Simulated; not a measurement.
# Counting the atoms in a cell of Mg₂NF

Mg₂NF, tetragonal, space group I4₁/amd (No. 141), with a = 4.188 Å and c = 10.028 Å. This is the relaxed structure, by PBEsol.

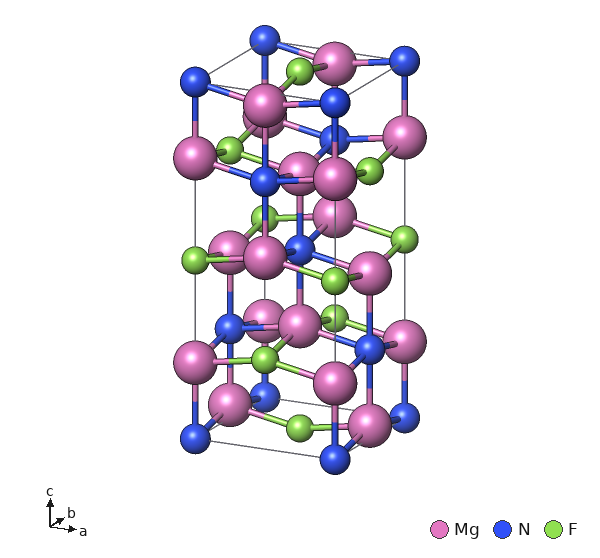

The picture shows more atoms than one cell owns: a corner is shared by eight cells, an edge by four and a face by two. That gives:

| element | place | drawn | share of each | atoms |
| --- | --- | --- | --- | --- |
| Mg | on an edge | 8 | 1/4 | 2 |
| Mg | on a face | 8 | 1/2 | 4 |
| Mg | inside | 2 | 1 | 2 |
| N | at a corner | 8 | 1/8 | 1 |
| N | on a face | 4 | 1/2 | 2 |
| N | inside | 1 | 1 | 1 |
| F | on an edge | 4 | 1/4 | 1 |
| F | on a face | 6 | 1/2 | 3 |

So the cell holds 8 Mg, 4 N and 4 F, which is four formula units of Mg₂NF.

Its volume is 175.86 Å³ and the atoms in it weigh 326.46 u, so the density is 326.46 × 1.6605 / 175.86 = 3.08 g/cm³.

The structure is taken as given: this run doesn't tell whether it is the form that the compound takes at room conditions.

Measured cost: 14 s on 4 threads of Arm Neoverse V1, shared host (cell relaxation, PBEsol, Mg2NF, 8 atoms, k-mesh 9×9×9, cutoff 420 eV).
